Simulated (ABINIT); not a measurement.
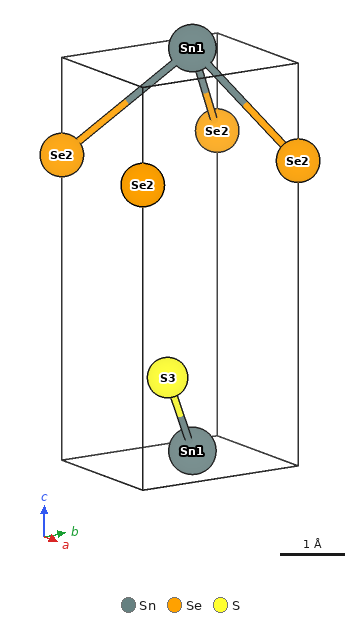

*The input geometry (ball-and-stick view of the cell of the calculation, seen slightly off an axis; atoms are numbered from 1 in the order of the input).*

# SnSeS: phonon calculation (part 1 of 4)

System: SnSeS (P3m1, 3 atoms in the cell).
Method: Kohn-Sham DFT of a periodic cell, LDA, HGH LDA, no spin polarisation (ABINIT 10.8.3).

The structure derives from a Materials Project entry.

## The input
```
# Datasets
ndtset 3

# Pseudopotentials
pp_dirpath "./"
pseudos "Sn.hgh, Se.hgh, S.hgh"

# Structure
acell 3*1.0
rprim
     7.1057532950     0.0000000000     0.0000000000
    -3.5528766475     6.1537628664     0.0000000000
     0.0000000000     0.0000000000    12.0262643192
ntypat 3
znucl 50 34 16
natom 3
typat 1 2 3
xred
            1/3            2/3   0.0076460600
            0.0            0.0   0.7577104000
            2/3            1/3   0.2346445400

# Plane-wave basis
ecut 598.650497 eV

# k points
ngkpt 6 6 4
nshiftk 1
shiftk 0.0 0.0 0.5

# Exchange and correlation
ixc 7

# Bands and occupations
nband 8
occopt 1

# SCF cycle
nstep 80
diemac 6.0

# Output
prteig 0
prtebands 0
prtwf 0
prtden 0
prtpot 0

# Dataset 1: ground state
kptopt1 1
tolvrs1 1.0e-15
prtwf1 1

# Dataset 2: derivatives of the wave functions by k
iscf2 -3
rfelfd2 2
rfdir2 1 1 1
getwfk2 1
kptopt2 2
nqpt2 1
qpt2 0.0 0.0 0.0
tolwfr2 1.0e-18
prtwf2 1

# Dataset 3: response at q = 0 to electric field, atomic displacements
rfelfd3 3
rfphon3 1
rfatpol3 1 3
rfdir3 1 1 1
getwfk3 1
getddk3 2
kptopt3 2
nqpt3 1
qpt3 0.0 0.0 0.0
tolvrs3 1.0e-8
```

## File mrgddb.in
```
merged_DDB
SnSeS
2
runo_DS1_DDB
runo_DS3_DDB
```

## File anaddb.abi
```
ddb_filepath "merged_DDB"
output_file "anaddb.abo"
outdata_prefix "ana"
asr 1
chneut 1
dipdip 1
dieflag 1
enunit 0
nfreq 1
frmin 0.0
frmax 0.0
eivec 1
nph1l 1
qph1l 0.0 0.0 0.0 1.0
nph2l 3
qph2l
  1.0 0.0 0.0 0.0
  0.0 1.0 0.0 0.0
  0.0 0.0 1.0 0.0
```

Run on 1 thread of Intel Xeon @ 2.50GHz (Skylake/Cascade Lake), 189 GiB of memory available, shared host.

Run as:
```bash
abinit run.abi > log 2>&1
mrgddb < mrgddb.in > mrgddb.log 2>&1
anaddb anaddb.abi > anaddb.log 2>&1
```

## Output
```
.Version 10.8.3 of ABINIT
 DATASET    1 : space group P3 m 1 (#156); Bravais hP (primitive hexag.)
================================================================================
 Values of the parameters that define the memory need for DATASET  1.
     intxc =       0    ionmov =       0      iscf =       7    lmnmax =       6
     lnmax =       6     mgfft =      54  mpssoang =       3    mqgrid =    3001
     natom =       3  nloc_mem =       1    nspden =       1   nspinor =       1
    nsppol =       1      nsym =       6    n1xccc =       0    ntypat =       3
    occopt =       1   xclevel =       1
       mpw =        2616          nfft =       48600          nkpt =          20
================================================================================
================================================================================

 DATASET    2 : space group P3 m 1 (#156); Bravais hP (primitive hexag.)
================================================================================
 Values of the parameters that define the memory need for DATASET  2 (RF).
     intxc =       0      iscf =      -3    lmnmax =       6     lnmax =       6
     mgfft =      54  mpssoang =       3    mqgrid =    3001     natom =       3
  nloc_mem =       1    nspden =       1   nspinor =       1    nsppol =       1
      nsym =       6    n1xccc =       0    ntypat =       3    occopt =       1
   xclevel =       1
      nfft =       48600          nkpt =          72
================================================================================
================================================================================

 DATASET    3 : space group P3 m 1 (#156); Bravais hP (primitive hexag.)
================================================================================
 Values of the parameters that define the memory need for DATASET  3 (RF).
     intxc =       0      iscf =       7    lmnmax =       6     lnmax =       6
     mgfft =      54  mpssoang =       3    mqgrid =    3001     natom =       3
  nloc_mem =       1    nspden =       1   nspinor =       1    nsppol =       1
      nsym =       6    n1xccc =       0    ntypat =       3    occopt =       1
   xclevel =       1
      nfft =       48600          nkpt =          72
================================================================================
================================================================================

--------------------------------------------------------------------------------
------------- Echo of variables that govern the present computation ------------
--------------------------------------------------------------------------------
 -outvars: echo values of preprocessed input variables --------
            acell      1.0000000000E+00  1.0000000000E+00  1.0000000000E+00 Bohr
              amu      1.18710000E+02  7.89600000E+01  3.20660000E+01
           diemac      6.00000000E+00
             ecut      2.20000000E+01 Hartree
           getddk1          0
           getddk2          0
           getddk3          2
           getwfk1          0
           getwfk2          1
           getwfk3          1
             iscf1          7
             iscf2         -3
             iscf3          7
              ixc           7
           jdtset        1    2    3
                       outvar_i_n : Printing only first  50 k-points.
           kptopt1          1
           kptopt2          2
           kptopt3          2
         kptrlatt        6    0    0      0    6    0      0    0    4
          kptrlen      4.26345198E+01
            natom           3
            nband1          8
            nband2          8
            nband3          8
           ndtset           3
            ngfft          30      30      54
             nkpt1         20
             nkpt2         72
             nkpt3         72
             nqpt1          0
             nqpt2          1
             nqpt3          1
            nstep          80
             nsym           6
           ntypat           3
        optdriver1          0
        optdriver2          1
        optdriver3          1
           prtden           0
        prtebands           0
           prteig           0
            prtwf1          1
            prtwf2          1
            prtwf3          0
           rfelfd1          0
           rfelfd2          2
           rfelfd3          3
           rfphon1          0
           rfphon2          0
           rfphon3          1
            rprim      7.1057532950E+00  0.0000000000E+00  0.0000000000E+00
                      -3.5528766475E+00  6.1537628664E+00  0.0000000000E+00
                       0.0000000000E+00  0.0000000000E+00  1.2026264319E+01
           shiftk      0.00000000E+00  0.00000000E+00  5.00000000E-01
          spgroup         156
           tolvrs1     1.00000000E-15
           tolvrs2     0.00000000E+00
           tolvrs3     1.00000000E-08
           tolwfr1     0.00000000E+00
           tolwfr2     1.00000000E-18
           tolwfr3     0.00000000E+00
            typat      1  2  3
                       outvars : Printing only first  50 k-points.
           xangst     -4.3781180245E-17  2.1709540453E+00  4.8659717035E-02
                       0.0000000000E+00  0.0000000000E+00  4.8220879327E+00
                       1.8801013537E+00  1.0854770227E+00  1.4932837200E+00
            xcart     -8.2734440132E-17  4.1025085776E+00  9.1953538560E-02
                       0.0000000000E+00  0.0000000000E+00  9.1124255478E+00
                       3.5528766475E+00  2.0512542888E+00  2.8218972591E+00
             xred      3.3333333333E-01  6.6666666667E-01  7.6460600000E-03
                       0.0000000000E+00  0.0000000000E+00  7.5771040000E-01
                       6.6666666667E-01  3.3333333333E-01  2.3464454000E-01
            znucl       50.00000   34.00000   16.00000

================================================================================

 chkinp: Checking input parameters for consistency, jdtset=   1.

 chkinp: Checking input parameters for consistency, jdtset=   2.

 chkinp: Checking input parameters for consistency, jdtset=   3.

================================================================================
== DATASET  1 ==================================================================

--- !DatasetInfo
iteration_state: {dtset: 1, }
dimensions: {natom: 3, nkpt: 20, mband: 8, nsppol: 1, nspinor: 1, nspden: 1, mpw: 2616, }
cutoff_energies: {ecut:  22.0, pawecutdg:  -1.0, }
electrons: {nelect:   1.60000000E+01, charge:   0.00000000E+00, occopt:   1.00000000E+00, tsmear:   1.00000000E-02, }
meta: {optdriver: 0, ionmov: 0, optcell: 0, iscf: 7, paral_kgb: 0, }
...

 Exchange-correlation functional for the present dataset will be:
  LDA: Perdew-Wang 92 LSD fit to Ceperley-Alder data - ixc=7
  J.P.Perdew and Y.Wang, PRB 45, 13244 (1992)

 Real(R)+Recip(G) space primitive vectors, cartesian coordinates (Bohr,Bohr^-1):
 R(1)=  7.1057533  0.0000000  0.0000000  G(1)=  0.1407310  0.0812511  0.0000000
 R(2)= -3.5528766  6.1537629  0.0000000  G(2)=  0.0000000  0.1625022  0.0000000
 R(3)=  0.0000000  0.0000000 12.0262643  G(3)=  0.0000000  0.0000000  0.0831513
 Unit cell volume ucvol=  5.2587391E+02 bohr^3
 Angles (23,13,12)=  9.00000000E+01  9.00000000E+01  1.20000000E+02 degrees

 getcut: wavevector=  0.0000  0.0000  0.0000  ngfft=  30  30  54
         ecut(hartree)=     22.000   => boxcut(ratio)=   2.00104

--- Pseudopotential description ------------------------------------------------
- pspini: atom type   1  psp file is ./Sn.hgh
  50.00000   4.00000     10605                znucl, zion, pspdat
    3    1    2    0      2001   0.00000      pspcod,pspxc,lmax,lloc,mmax,r2well

 pspatm : COMMENT -
  the projectors are not normalized,
  so that the KB energies are not consistent with
  definition in PRB44, 8503 (1991).
  However, this does not influence the results obtained hereafter.

- pspini: atom type   2  psp file is ./Se.hgh
  34.00000   6.00000     10605                znucl, zion, pspdat
    3    1    2    0      2001   0.00000      pspcod,pspxc,lmax,lloc,mmax,r2well

 pspatm : COMMENT -
  the projectors are not normalized,
  so that the KB energies are not consistent with
  definition in PRB44, 8503 (1991).
  However, this does not influence the results obtained hereafter.

- pspini: atom type   3  psp file is ./S.hgh
  16.00000   6.00000     10605                znucl, zion, pspdat
    3    1    1    0      2001   0.00000      pspcod,pspxc,lmax,lloc,mmax,r2well

 pspatm : COMMENT -
  the projectors are not normalized,
  so that the KB energies are not consistent with
  definition in PRB44, 8503 (1991).
  However, this does not influence the results obtained hereafter.

   5.45409246E+02                                ecore*ucvol(ha*bohr**3)
--------------------------------------------------------------------------------

================================================================================

--- !BeginCycle
iteration_state: {dtset: 1, }
solver: {iscf: 7, nstep: 80, nline: 4, wfoptalg: 0, }
tolerances: {tolvrs: 1.00E-15, }
...

     iter   Etot(hartree)      deltaE(h)  residm     vres2
 ETOT  1  -23.226977262247    -2.323E+01 3.045E-02 3.879E+02
 ETOT  2  -23.280474739441    -5.350E-02 6.947E-04 3.564E+02
 ETOT  3  -23.340399989273    -5.993E-02 1.126E-03 3.883E+00
 ETOT  4  -23.341115268326    -7.153E-04 2.050E-05 3.333E-01
 ETOT  5  -23.341147964606    -3.270E-05 1.831E-06 5.154E-03
 ETOT  6  -23.341149341942    -1.377E-06 2.846E-07 3.798E-03
 ETOT  7  -23.341149752789    -4.108E-07 2.572E-08 1.318E-04
 ETOT  8  -23.341149772825    -2.004E-08 4.439E-09 3.286E-06
 ETOT  9  -23.341149773709    -8.838E-10 2.999E-10 3.841E-08
 ETOT 10  -23.341149773762    -5.273E-11 5.945E-11 4.793E-08
 ETOT 11  -23.341149773774    -1.163E-11 4.623E-12 3.184E-09
 ETOT 12  -23.341149773774    -8.384E-13 8.473E-13 2.206E-12
 ETOT 13  -23.341149773775    -1.776E-13 6.682E-14 2.797E-12
 ETOT 14  -23.341149773774     1.883E-13 1.306E-14 8.701E-13
 ETOT 15  -23.341149773774    -1.776E-14 1.118E-15 8.575E-15
 ETOT 16  -23.341149773774     1.066E-13 2.139E-16 4.481E-15
 ETOT 17  -23.341149773775    -6.644E-13 2.011E-17 1.164E-16

 At SCF step   17       vres2   =  1.16E-16 < tolvrs=  1.00E-15 =>converged.

 Cartesian components of stress tensor (hartree/bohr^3)
  sigma(1 1)=  1.24066982E-04  sigma(3 2)=  0.00000000E+00
  sigma(2 2)=  1.24066983E-04  sigma(3 1)=  0.00000000E+00
  sigma(3 3)=  1.06740431E-04  sigma(2 1)=  0.00000000E+00

--- !ResultsGS
iteration_state: {dtset: 1, }
comment   : Summary of ground state results
lattice_vectors:
- [  7.1057533,   0.0000000,   0.0000000, ]
- [ -3.5528766,   6.1537629,   0.0000000, ]
- [  0.0000000,   0.0000000,  12.0262643, ]
lattice_lengths: [   7.10575,    7.10575,   12.02626, ]
lattice_angles: [ 90.000,  90.000, 120.000, ] # degrees, (23, 13, 12)
lattice_volume:   5.2587391E+02
convergence: {deltae: -6.644E-13, res2:  1.164E-16, residm:  2.011E-17, diffor: null, }
etotal    :  -2.33411498E+01
entropy   :   0.00000000E+00
fermie    :   7.92092447E-02
cartesian_stress_tensor: # hartree/bohr^3
- [  1.24066982E-04,   0.00000000E+00,   0.00000000E+00, ]
- [  0.00000000E+00,   1.24066983E-04,   0.00000000E+00, ]
- [  0.00000000E+00,   0.00000000E+00,   1.06740431E-04, ]
pressure_GPa:  -3.4803E+00
xred      :
- [  3.3333E-01,   6.6667E-01,   7.6461E-03, Sn]
- [  0.0000E+00,   0.0000E+00,   7.5771E-01, Se]
- [  6.6667E-01,   3.3333E-01,   2.3464E-01,  S]
cartesian_forces: # hartree/bohr
- [ -4.73673429E-29,  -2.73475482E-29,  -1.44045265E-03, ]
- [  9.94714201E-29,   5.74298512E-29,   3.70774942E-03, ]
- [ -5.21040772E-29,  -3.00823030E-29,  -2.26729676E-03, ]
force_length_stats: {min:   1.44045265E-03, max:   3.70774942E-03, mean:   2.47183295E-03, }
...

 Integrated electronic density in atomic spheres:
 ------------------------------------------------
 Atom  Sphere_radius  Integrated_density
    1        2.00000          0.94659352
    2        2.00000          3.25374417
    3        2.00000          3.83537264
================================================================================

 ----iterations are completed or convergence reached----

 Mean square residual over all n,k,spin=   23.047E-20; max=  20.115E-18
 reduced coordinates (array xred) for    3 atoms
       0.333333333333      0.666666666667      0.007646060000
       0.000000000000      0.000000000000      0.757710400000
       0.666666666667      0.333333333333      0.234644540000
 rms dE/dt=  1.8354E-02; max dE/dt=  2.7257E-02; dE/dt below (all hartree)
    1      -0.000000000000      0.000000000000      0.017313391342
    2      -0.000000000000      0.000000000000     -0.044600247554
    3       0.000000000000      0.000000000000      0.027257237161

 cartesian coordinates (angstrom) at end:
    1     -0.00000000000000     2.17095404532720     0.04865971703508
    2      0.00000000000000     0.00000000000000     4.82208793267826
    3      1.88010135373097     1.08547702266360     1.49328372001076

 cartesian forces (hartree/bohr) at end:
    1     -0.00000000000000    -0.00000000000000    -0.00144045265425
    2      0.00000000000000     0.00000000000000     0.00370774941858
    3     -0.00000000000000    -0.00000000000000    -0.00226729676432
 frms,max,avg= 1.5261769E-03 3.7077494E-03   0.000E+00  0.000E+00  8.210E-07 h/b

 cartesian forces (eV/Angstrom) at end:
    1     -0.00000000000000    -0.00000000000000    -0.07407105363354
    2      0.00000000000000     0.00000000000000     0.19066014091658
    3     -0.00000000000000    -0.00000000000000    -0.11658908728304
 frms,max,avg= 7.8479173E-02 1.9066014E-01   0.000E+00  0.000E+00  4.222E-05 e/A
 length scales=  1.000000000000  1.000000000000  1.000000000000 bohr
              =  0.529177210544  0.529177210544  0.529177210544 angstroms
 Fermi (or HOMO) energy (hartree) =   0.07921   Average Vxc (hartree)=  -0.31926
 Eigenvalues (hartree) for nkpt=  20  k points:
 kpt#   1, nband=  8, wtk=  0.01389, kpt=  0.0000  0.0000  0.1250 (reduced coord)
  -0.42409   -0.36149   -0.13006    0.04613    0.04613    0.05909    0.07810    0.07810
 prteigrs : prtvol=0 or 1, do not print more k-points.

--- !EnergyTerms
iteration_state     : {dtset: 1, }
comment             : Components of total free energy in Hartree
kinetic             :  8.37855382852197E+00
hartree             :  3.46177630330428E+00
xc                  : -5.32514506139352E+00
Ewald energy        : -2.08439408367363E+01
psp_core            :  1.03714832252215E+00
local_psp           : -1.34106844356937E+01
non_local_psp       :  3.36114210570010E+00
total_energy        : -2.33411497737750E+01
total_energy_eV     : -6.35145041919484E+02
band_energy         : -1.70034358306303E+00
...

 Cartesian components of stress tensor (hartree/bohr^3)
  sigma(1 1)=  1.24066982E-04  sigma(3 2)=  0.00000000E+00
  sigma(2 2)=  1.24066983E-04  sigma(3 1)=  0.00000000E+00
  sigma(3 3)=  1.06740431E-04  sigma(2 1)=  0.00000000E+00

-Cartesian components of stress tensor (GPa)         [Pressure= -3.4803E+00 GPa]
- sigma(1 1)=  3.65017665E+00  sigma(3 2)=  0.00000000E+00
- sigma(2 2)=  3.65017665E+00  sigma(3 1)=  0.00000000E+00
- sigma(3 3)=  3.14041189E+00  sigma(2 1)=  0.00000000E+00

================================================================================
== DATASET  2 ==================================================================
```

Run time: the LDA phonon run behind this took 22 min (wall time) on one thread of Intel Xeon at 2.5 GHz (Skylake/Cascade Lake). The machine was shared, so the time is rough.
